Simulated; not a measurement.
**GaAs (F-43m): zone-centre modes against carrier density**

Aim: how far do free carriers move the optical modes of GaAs (F-43m)?

Method: DFT LDA, scalar-relativistic, plane waves, PAW; PAW set soft_1.

### 1. Starting point

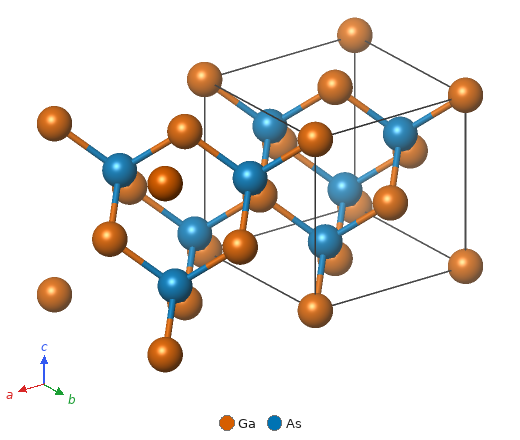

Start, viewed from a free direction; gallium orange, arsenic blue. 2×1×1 cells are drawn. This picture shows the conventional cell, with its axes. Bonds to atoms that aren't drawn are left out. Some periodic images of atoms are drawn too.

Coordinates:

```cif
data_structure
_symmetry_space_group_name_H-M 'P 1'
_symmetry_Int_Tables_number 1
_cell_length_a 3.9978
_cell_length_b 3.9978
_cell_length_c 3.9978
_cell_angle_alpha 60.000
_cell_angle_beta 60.000
_cell_angle_gamma 60.000
_cell_volume 45.18
loop_
_atom_site_label
_atom_site_type_symbol
_atom_site_fract_x
_atom_site_fract_y
_atom_site_fract_z
_atom_site_occupancy
Ga1 Ga 0.00000 0.00000 0.00000 1
As2 As 0.75000 0.75000 0.75000 1
```

### 2. Bringing the structure to rest

The cell and atoms are relaxed, since residual forces and stress would shift the frequencies.

File input.yaml:

```yaml
crystal:
  lattice:
    - [0.0, 2.82685, 2.82685]
    - [2.82685, 0.0, 2.82685]
    - [2.82685, 2.82685, 0.0]
  atoms:
    - { symbol: Ga, position: [0.0, 0.0, 0.0] }
    - { symbol: As, position: [0.75, 0.75, 0.75] }
kpoints:
  mp_grid: { grid: [12, 12, 12] }
hamiltonian:
  xc: lda
  pseudopotentials: { kind: paw, paw: { folder: soft_1 }, xc_functional: pbe }
scf:
  occupations: { method: gaussian, width: 0.01 }
output:
  forces: true
  stress: true
  eigenvalues: true
relax:
  adjacent_minimum: "off"
  f_tol: 0.005
  max_steps: 80
  cell: { stress_tol: 0.05 }
```

Launch:

```bash
$ dft run input.yaml --threads 8 --pin off --max-ram 16384MiB --backend cpu --events-out ev --progress --plain --runs-dir out
```

Numbers of over 12 decimals in the logs are rounded to 6 here.

Log:

```text
Engine: dft, aarch64-unknown-linux-gnu
Pseudopotentials: kind: paw
Pseudopotential: Ga, paw, valence charge 13, recommended cutoff 420 eV (normal), soft_1/Ga.paw
Pseudopotential: As, paw, valence charge 15, recommended cutoff 420 eV (normal), soft_1/As.paw
Functional definition: SPW92
  exchange = slater_x
  correlation = pw_c
Crystal: 2 atoms, lattice volume = 45.179 Å³
Basis set: ecut = 420 eV, 893 PW (Γ)
Bands: 18, of which v1, the nominal top of the filled ones, is band 14 counted from 1 (13 counted from 0)
Symmetry: 24 space group operations
Space group: F-43m (ITA 216), of the structure as read, at distance tolerance 3.6e-5 Å
k-points: 72 of 1728 (time reversal used)
Non-local potential: Ga, projectors of the file, l = 0: 2, l = 1: 2, l = 2: 3, l = 3: 1
Non-local potential: As, projectors of the file, l = 0: 2, l = 1: 2, l = 2: 3, l = 3: 1
PAW form: soft (Blöchl's): semilocal exchange-correlation on the pseudo side does not see the compensation charge
PAW frozen core: Ga, regenerated for the run's functional, and the local potential with it (the file was generated under x = pbe(κ = 0.804, μ = 0.219515), c = pbe(β = 0.066725))
PAW frozen core: As, regenerated for the run's functional, and the local potential with it (the file was generated under x = pbe(κ = 0.804, μ = 0.219515), c = pbe(β = 0.066725))
PAW one-centre angular grid: Ga, 590 points (default); XC on 64 Gauss nodes
PAW one-centre angular grid: As, 590 points (default); XC on 64 Gauss nodes
Initial density: superposition of atomic densities (chi_scale 0.1, normalization cell, long waves kept (reshape's long-wave potential 0.00 eV rms))
Initial wavefunctions: pseudopotential atomic-orbital guess
Functional: x = slater, c = lda
SCF iter   1: F=—  HF=-8481.449952 eV  |F-HF|=—  |Δ(HF+E_count)|=         —  Δρ=4.16e-2  dr2=4.85e-1  ethr=3.10e-3  ⟨swp⟩=6.0  Hψ=6237  notcnv=0
preconditioner: auto → none  [insulator: Δε(μ)=0.359 eV  Ē_g=15.753 eV  σ=0.010 eV  W_gap=1.00  n_scr=14 (ndim 8)  ℏωp=23.4 eV  f_vac=0.001  D(μ)=0.00/eV (n_scr^D=0)  ε∞_Penn≈3.2]
SCF iter   2: F=—  HF=-8481.324398 eV  |F-HF|=—  |Δ(HF+E_count)|=   1.26e-1  Δρ=1.71e-2  dr2=7.67e-2  ethr=1.73e-3  ⟨swp⟩=2.0  Hψ=2160  notcnv=0
SCF iter   3: F=—  HF=-8481.305896 eV  |F-HF|=—  |Δ(HF+E_count)|=   1.85e-2  Δρ=5.67e-3  dr2=7.50e-3  ethr=2.74e-4  ⟨swp⟩=2.2  Hψ=2253  notcnv=0
SCF iter   4: F=—  HF=-8481.299854 eV  |F-HF|=—  |Δ(HF+E_count)|=   6.04e-3  Δρ=1.02e-3  dr2=1.69e-4  ethr=2.68e-5  ⟨swp⟩=2.9  Hψ=2371  notcnv=0
SCF iter   5: F=—  HF=-8481.299864 eV  |F-HF|=—  |Δ(HF+E_count)|=   1.00e-5  Δρ=2.03e-4  dr2=1.96e-5  ethr=6.05e-7  ⟨swp⟩=2.0  Hψ=2585  notcnv=0
SCF iter   6: F=—  HF=-8481.299857 eV  |F-HF|=—  |Δ(HF+E_count)|=   7.43e-6  Δρ=6.17e-5  dr2=1.02e-6  ethr=7.01e-8  ⟨swp⟩=2.0  Hψ=2469  notcnv=0
SCF iter   7: F=—  HF=-8481.299856 eV  |F-HF|=—  |Δ(HF+E_count)|=   2.68e-7  Δρ=1.49e-5  dr2=3.93e-8  ethr=3.57e-10  ⟨swp⟩=6.0  Hψ=6716  notcnv=0
SCF iter   8: F=-8481.299856 eV  HF=-8481.299856 eV  |F-HF|=5.37e-9  |Δ(HF+E_count)|=   1.77e-8  Δρ=3.41e-6  dr2=2.38e-9  ethr=1.40e-10  ⟨swp⟩=4.3  Hψ=4780  notcnv=0
SCF 1 converged in 8 iterations: F = -8481.299856 eV  dr2 = 2.38e-9
  greatest PAW one-centre occupation: 0.999 electrons in one spin orbital (limit 2), on the As atom at site 1 (counted from 0), in its partial waves of l = 2
relax step   1: F+E_penalty+E_count = -8481.29985633 eV  Δ(F+E_penalty+E_count) = +0.000e0 eV  max|allowed force component| = 2.313e-18 eV/Å  Δτ_max = 0.0000 Å  P = -1.878 GPa  Ω = 45.179 Å³  (8 SCF iters, dr2 threshold 1.00e-7 eV, accepted)
Crystal: 2 atoms, lattice volume = 44.191 Å³
Basis set: ecut = 420 eV, 869 PW (Γ)
Initial density: handed on by an earlier stage of this run
Initial wavefunctions: those handed on with the density
iter 1 solved again at ethr=1.98e-6 eV; its pass at ethr=3.10e-3 eV (dr2=5.55e-4 eV) is discarded
SCF iter   1: F=—  HF=-8481.307146 eV  |F-HF|=—  |Δ(HF+E_count)|=         —  Δρ=1.03e-3  dr2=5.48e-4  ethr=1.98e-6  ⟨swp⟩=2.1  Hψ=8613  notcnv=0
preconditioner: auto → none  [insulator: Δε(μ)=0.456 eV  Ē_g=15.581 eV  σ=0.010 eV  W_gap=1.00  n_scr=14 (ndim 8)  ℏωp=23.7 eV  f_vac=0.064  D(μ)=0.00/eV (n_scr^D=0)  ε∞_Penn≈3.3]
SCF iter   2: F=—  HF=-8481.307002 eV  |F-HF|=—  |Δ(HF+E_count)|=   1.44e-4  Δρ=4.15e-4  dr2=7.22e-5  ethr=1.96e-6  ⟨swp⟩=2.1  Hψ=1523  notcnv=0
SCF iter   3: F=—  HF=-8481.306990 eV  |F-HF|=—  |Δ(HF+E_count)|=   1.20e-5  Δρ=1.22e-4  dr2=3.44e-6  ethr=2.58e-7  ⟨swp⟩=2.0  Hψ=2240  notcnv=0
SCF iter   4: F=—  HF=-8481.306988 eV  |F-HF|=—  |Δ(HF+E_count)|=   2.21e-6  Δρ=2.97e-5  dr2=2.24e-7  ethr=1.23e-8  ⟨swp⟩=2.0  Hψ=2304  notcnv=0
SCF iter   5: F=-8481.306988 eV  HF=-8481.306988 eV  |F-HF|=5.43e-8  |Δ(HF+E_count)|=   5.03e-8  Δρ=1.10e-5  dr2=4.57e-8  ethr=7.14e-10  ⟨swp⟩=5.0  Hψ=5958  notcnv=0
SCF 2 converged in 5 iterations: F = -8481.306988 eV  dr2 = 4.57e-8
relax step   2: F+E_penalty+E_count = -8481.30698825 eV  Δ(F+E_penalty+E_count) = -7.132e-3 eV  max|allowed force component| = 1.128e-17 eV/Å  Δτ_max = 0.0000 Å  P = -0.351 GPa  Ω = 44.191 Å³  energy of the carried Pulay correction = +1.564e-4 eV  (5 SCF iters, dr2 threshold 2.00e-7 eV, accepted)
Crystal: 2 atoms, lattice volume = 43.970 Å³
iter 1 solved again at ethr=1.04e-7 eV; its pass at ethr=3.10e-3 eV (dr2=2.92e-5 eV) is discarded
SCF iter   1: F=—  HF=-8481.307264 eV  |F-HF|=—  |Δ(HF+E_count)|=         —  Δρ=2.38e-4  dr2=2.89e-5  ethr=1.04e-7  ⟨swp⟩=2.1  Hψ=7558  notcnv=0
preconditioner: auto → none  [insulator: Δε(μ)=0.493 eV  Ē_g=15.597 eV  σ=0.010 eV  W_gap=1.00  n_scr=14 (ndim 8)  ℏωp=23.8 eV  f_vac=0.064  D(μ)=0.00/eV (n_scr^D=0)  ε∞_Penn≈3.3]
SCF iter   2: F=—  HF=-8481.307257 eV  |F-HF|=—  |Δ(HF+E_count)|=   7.19e-6  Δρ=9.64e-5  dr2=3.85e-6  ethr=1.03e-7  ⟨swp⟩=2.5  Hψ=1848  notcnv=0
SCF iter   3: F=—  HF=-8481.307256 eV  |F-HF|=—  |Δ(HF+E_count)|=   5.61e-7  Δρ=3.27e-5  dr2=2.39e-7  ethr=1.38e-8  ⟨swp⟩=3.0  Hψ=2705  notcnv=0
SCF iter   4: F=-8481.307256 eV  HF=-8481.307256 eV  |F-HF|=5.56e-9  |Δ(HF+E_count)|=   1.64e-7  Δρ=7.29e-6  dr2=1.45e-8  ethr=7.14e-10  ⟨swp⟩=5.2  Hψ=6013  notcnv=0
SCF 3 converged in 4 iterations: F = -8481.307256 eV  dr2 = 1.45e-8
relax step   3: F+E_penalty+E_count = -8481.30725582 eV  Δ(F+E_penalty+E_count) = -2.676e-4 eV  max|allowed force component| = 1.225e-17 eV/Å  Δτ_max = 0.0000 Å  P = +0.018 GPa  Ω = 43.970 Å³  energy of the carried Pulay correction = +1.920e-4 eV  (4 SCF iters, dr2 threshold 2.00e-7 eV, accepted)
Initial wavefunctions: pseudopotential atomic-orbital guess (no wavefunctions were taken with the density)
iter 1 solved again at ethr=2.86e-7 eV; its pass at ethr=3.10e-3 eV (dr2=8.01e-5 eV) is discarded
SCF iter   1: F=—  HF=-8481.307064 eV  |F-HF|=—  |Δ(HF+E_count)|=         —  Δρ=2.67e-5  dr2=1.27e-7  ethr=2.86e-7  ⟨swp⟩=3.0  Hψ=9577  notcnv=0
preconditioner: auto → none  [insulator: Δε(μ)=0.492 eV  Ē_g=15.594 eV  σ=0.010 eV  W_gap=1.00  n_scr=14 (ndim 8)  ℏωp=23.8 eV  f_vac=0.067  D(μ)=0.00/eV (n_scr^D=0)  ε∞_Penn≈3.3]
SCF iter   2: F=—  HF=-8481.307065 eV  |F-HF|=—  |Δ(HF+E_count)|=   1.54e-6  Δρ=1.83e-5  dr2=6.27e-8  ethr=4.55e-10  ⟨swp⟩=2.1  Hψ=2159  notcnv=0
SCF iter   3: F=—  HF=-8481.307065 eV  |F-HF|=—  |Δ(HF+E_count)|=  2.86e-10  Δρ=2.28e-6  dr2=1.80e-9  ethr=2.24e-10  ⟨swp⟩=2.1  Hψ=1904  notcnv=0
SCF iter   4: F=—  HF=-8481.307065 eV  |F-HF|=—  |Δ(HF+E_count)|=   5.11e-9  Δρ=1.07e-6  dr2=2.68e-10  ethr=6.43e-12  ⟨swp⟩=2.0  Hψ=2307  notcnv=0
SCF iter   5: F=-8481.307065 eV  HF=-8481.307065 eV  |F-HF|=7.28e-12  |Δ(HF+E_count)|=  9.82e-11  Δρ=2.33e-7  dr2=1.70e-11  ethr=1.00e-12  ⟨swp⟩=4.1  Hψ=6904  notcnv=0
SCF 4 converged in 5 iterations: F = -8481.307065 eV  dr2 = 1.70e-11
relax step   4: F+E_penalty+E_count = -8481.30706505 eV  Δ(F+E_penalty+E_count) = +1.908e-4 eV  max|allowed force component| = 1.290e-17 eV/Å  Δτ_max = 0.0000 Å  P = +0.017 GPa  Ω = 43.970 Å³  stress off target by 1.69e-2 GPa  SCF on the basis re-selected at this cell (its energy is not comparable with the rows above)  (5 SCF iters)
basis re-selected at this cell: Δ(F+E_penalty+E_count) = +1.908e-4 eV, ΔP = -0.001 GPa vs the last step (what re-selecting the basis moved, of the pressure what is left beyond the Pulay correction that the steps carried, after the strain that the cell walked since its last selection, with what the two solves' SCF thresholds leave and, on support functions, any second-order correction that the steps lacked; it is no m [...]
SCF converged after 5 iterations
Free energy (F): -8481.307065 eV
Harris-Foulkes:  -8481.307065 eV  (|F-HF|=7.28e-12)
Internal energy: -8481.307065 eV  (E = F + TS)
E sigma→0 (E₀):  -8481.307065 eV
Fermi energy:    8.222183 eV
--- Per-component energies (eV) ---
  E_band       = -322.453382
  E_kinetic    = 211.345200
  E_local      = -3627.653555  (includes V_loc(G=0)·N_el)
  E_nonlocal   = -481.089220
  E_hartree    = 2116.957865
  E_xc         = -133.899511
  E_vxc        = -131.202580  (∫ρ·V_xc dr)
  E_paw        = -3847.518827  (= ΣΔE_a)
  E_vpaw       = -527.768641  (= ΣTr[D̂ρ^β])
  E_aug_tail   = -0.000221  (compensation charges beyond the density's cutoff)
  E_ewald      = -2723.252507
  E_core_change = 3.803710  (= ΣΔE_core)
  E_smearing   = -0.000000  (= −TS)
  E_closure    = 0.000000  (closes the sum)
  Σ components = -8481.307065   (vs F -8481.307065, Δ=0.00e0)
--- Forces (eV/Å), atoms counted from 1 ---
  atom   1  Ga    -0.00000000    -0.00000000    -0.00000000
  atom   2  As     0.00000000     0.00000000     0.00000000
  max |Σ_I F_I| component: 2.20e-17 eV/Å
--- Stress (GPa, compression-positive) ---
        0.016942       0.000000       0.000000
        0.000000       0.016942       0.000000
        0.000000       0.000000       0.016942
  P = ⅓ Tr σ = 0.0169 GPa (0.169 kbar)
--- Band table (eV; the first three rows and the last of 72) ---
  k-point 0: bands = [... 10 lower, -5.0030, 7.9759, 7.9759, 7.9759, 8.4682, 11.6729, 11.6729, 11.6729]
  k-point 1: bands = [... 10 lower, -4.9180, 6.7243, 7.8566, 7.8566, 9.3254, 11.8268, 11.8481, 11.8481]
  k-point 2: bands = [... 10 lower, -4.6704, 5.1886, 7.5776, 7.5776, 9.5749, 12.2376, 12.2376, 12.6382]
  k-point 71: bands = [... 10 lower, -2.3288, 1.1766, 4.2924, 4.4830, 12.6303, 12.6404, 13.3673, 13.9476]
--- Relaxed structure (3 steps of the walk, 3 accepted, 1 SCFs on fresh bases) ---
  F+E_penalty+E_count = -8481.30706505 eV   max|allowed force component| = 1.290e-17 eV/Å   (the final SCF, on the basis selected at the relaxed cell)
  cell:  # Å, volume = 43.9695 Å³
    - [0, 2.801392, 2.801392]
    - [2.801392, 0, 2.801392]
    - [2.801392, 2.801392, 0]
  atoms:
    - { symbol: Ga, position: [0, 0, 0] }
    - { symbol: As, position: [0.75, 0.75, 0.75] }
```

Elapsed: 6.6 s, on 8 threads of Arm Neoverse N1, shared host; peak memory 0.46 GiB.

Relaxation path:

```csv
step,energy less that of the first step (eV),largest force component (eV/Å),pressure (GPa),volume (Å³)
1,0.0000,0.0000,-1.88,45.18
2,-0.0071,0.0000,-0.35,44.19
3,-0.0074,0.0000,0.02,43.97
4*,-0.0072,0.0000,0.02,43.97
```

Relaxation steps marked * repeat the geometry before them on a plane-wave basis chosen anew for their cell, so energy and pressure can jump there.

The run keeps the 24 symmetry operations that it works with, so distortions that break them were not tested.

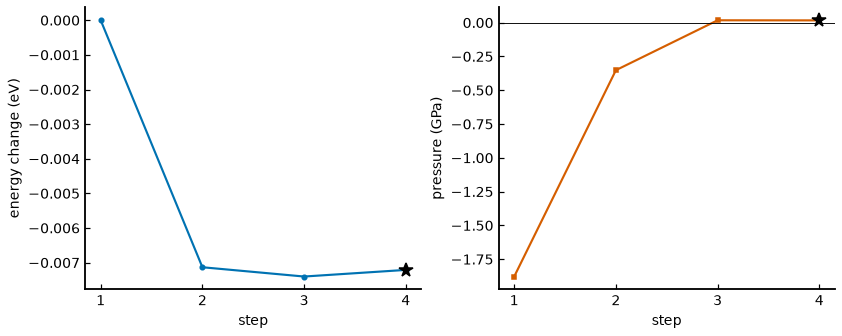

Energy and pressure along the relaxation. Stars mark steps on a basis chosen anew.

```csv
"conventional cell, symmetrised",before,after,change
a (Å),5.654,5.603,-0.9 %
b (Å),5.654,5.603,-0.9 %
c (Å),5.654,5.603,-0.9 %
volume (Å³/atom),22.59,21.98,-2.7 %
```

Final coordinates:

```xyz
2
Lattice="0.0000 2.8014 2.8014 2.8014 0.0000 2.8014 2.8014 2.8014 0.0000" Properties=species:S:1:pos:R:3 pbc="T T T"
Ga    0.0000    0.0000    0.0000
As    4.2021    4.2021    4.2021
```

Numbers from this step:

| Item | Value |
| --- | --- |
| pressure | 0.01694 GPa |
| gap on the k-mesh | 0.4923 eV |
| volume per atom | 21.98 Å³ |

In this step the volume went from 22.59 to 21.98 Å³/atom.

### 3. Tight relaxation

Phonons need small forces and stress, so the relaxation is finished with tight tolerances on 12×12×12 k points.

input.yaml, the sections that differ from step 2:

```yaml
crystal:
  lattice:
    - [0.0, 2.8013923146, 2.8013923146]
    - [2.8013923146, 0.0, 2.8013923146]
    - [2.8013923146, 2.8013923146, 0.0]
  atoms:
    - { symbol: Ga, position: [0.0, 0.0, 0.0] }
    - { symbol: As, position: [0.75, 0.75, 0.75] }
scf:
  occupations: { method: fixed }
relax:
  adjacent_minimum: "off"
  f_tol: 0.001
  max_steps: 60
  cell: { stress_tol: 0.01 }
# kpoints, hamiltonian, output: as in step 2
```

Log:

```text
[...]
Crystal: 2 atoms, lattice volume = 43.970 Å³
Basis set: ecut = 420 eV, 869 PW (Γ)
Bands: 18, of which v1, the nominal top of the filled ones, is band 14 counted from 1 (13 counted from 0)
Symmetry: 24 space group operations
[...]
k-points: 72 of 1728 (time reversal used)
[...]
k-point 71: bands = [... 10 lower, -2.3308, 1.1749, 4.2908, 4.4814, 12.6277, 12.6370, 13.3642, 13.9450]
--- Relaxed structure (2 steps of the walk, 2 accepted, 1 SCFs on fresh bases) ---
[...]
cell:  # Å, volume = 43.9776 Å³
    - [0, 2.801563, 2.801563]
    - [2.801563, 0, 2.801563]
    - [2.801563, 2.801563, 0]
  atoms:
    - { symbol: Ga, position: [0, 0, 0] }
    - { symbol: As, position: [0.75, 0.75, 0.75] }
[key lines of the parts left out:]
SCF converged after 5 iterations
Free energy (F): -8481.307064 eV
Fermi energy:    7.973430 eV
P = ⅓ Tr σ = 0.0034 GPa (0.034 kbar)
```

The job ended after 4.9 s (8 threads; peak memory 0.45 GiB; 33 s of CPU time).

Little changed from the start: no atom moved by 0.005 Å and no cell edge by 0.1 %.

Numbers from this step:

* pressure: 0.003407 GPa
* gap on the k-mesh: 0.4909 eV
* volume per atom: 21.99 Å³

The forces vanish by symmetry and the pressure is 0.003 GPa, within the tolerances set. The cell now holds 21.99 Å³/atom.

### 4. Ground state of a member: no carriers

The cell of the neutral crystal is kept with no carriers. The bands are sampled on 30×30×30 points with Fermi-Dirac filling of 0.03 eV.

input.yaml, the sections that differ from step 3:

```yaml
crystal:
  lattice:
    - [0.0, 2.8015629863, 2.8015629863]
    - [2.8015629863, 0.0, 2.8015629863]
    - [2.8015629863, 2.8015629863, 0.0]
  atoms:
    - { symbol: Ga, position: [0.0, 0.0, 0.0] }
    - { symbol: As, position: [0.75, 0.75, 0.75] }
kpoints:
  mp_grid: { grid: [30, 30, 30] }
scf:
  occupations: { method: fermi_dirac, width: 0.03 }
# hamiltonian, output: as in step 3
# relax: removed
```

Log:

```text
[...]
Crystal: 2 atoms, lattice volume = 43.978 Å³
Basis set: ecut = 420 eV, 869 PW (Γ)
Bands: 18, of which v1, the nominal top of the filled ones, is band 14 counted from 1 (13 counted from 0)
Symmetry: 24 space group operations
[...]
k-points: 752 of 27000 (time reversal used)
[...]
SCF iter   1: F=—  HF=-8481.461298 eV  |F-HF|=—  |Δ(HF+E_count)|=         —  Δρ=4.24e-2  dr2=4.98e-1  ethr=3.10e-3  ⟨swp⟩=5.9  Hψ=65780  notcnv=0
[...]
SCF iter   8: F=-8481.307526 eV  HF=-8481.307526 eV  |F-HF|=4.23e-9  |Δ(HF+E_count)|=   1.78e-8  Δρ=3.23e-6  dr2=2.10e-9  ethr=1.32e-10  ⟨swp⟩=4.8  Hψ=52405  notcnv=0
SCF 1 converged in 8 iterations: F = -8481.307526 eV  dr2 = 2.10e-9
[...]
SCF converged after 8 iterations
Free energy (F): -8481.307526 eV
[...]
Internal energy: -8481.307526 eV  (E = F + TS)
E sigma→0 (E₀):  -8481.307526 eV
Entropy (-TS):   -0.000000 eV (-0.000 meV/atom)
Fermi energy:    8.268503 eV
[...]
--- Stress (GPa, compression-positive) ---
        0.013186       0.000000      -0.000000
        0.000000       0.013186       0.000000
       -0.000000       0.000000       0.013186
  P = ⅓ Tr σ = 0.0132 GPa (0.132 kbar)
--- Band table (eV; the first three rows and the last of 752) ---
  k-point 0: bands = [... 10 lower, -5.0044, 7.9731, 7.9731, 7.9731, 8.4642, 11.6703, 11.6703, 11.6703]
  k-point 1: bands = [... 10 lower, -4.9907, 7.5983, 7.9529, 7.9529, 8.7807, 11.6860, 11.7001, 11.7001]
  k-point 2: bands = [... 10 lower, -4.9498, 7.0232, 7.8949, 7.8949, 9.1692, 11.7547, 11.7854, 11.7854]
  k-point 751: bands = [... 10 lower, -2.3319, 1.1724, 4.2992, 4.4876, 12.4625, 12.5360, 13.5398, 14.0541]
```

Wall time 14 s (8 threads); peak memory 0.89 GiB.

Reading the cycles: dr2 is the Hartree energy of the density residual (eV), the measure of convergence; HF is the Harris–Foulkes estimate of the energy, which meets the free energy F at convergence.

The forces vanish by symmetry.

(Continued in part 2 of 2.)

[Logs are printed without paths, hosts, clocks, repeated set-up lines and the standing remarks that a program may print on its own settings, such as how far it seeks lower states.]

[Hosts, paths, dates, database ids (printed as entryN), source tags and the programs' standing remarks are cut or masked in the printed files.]
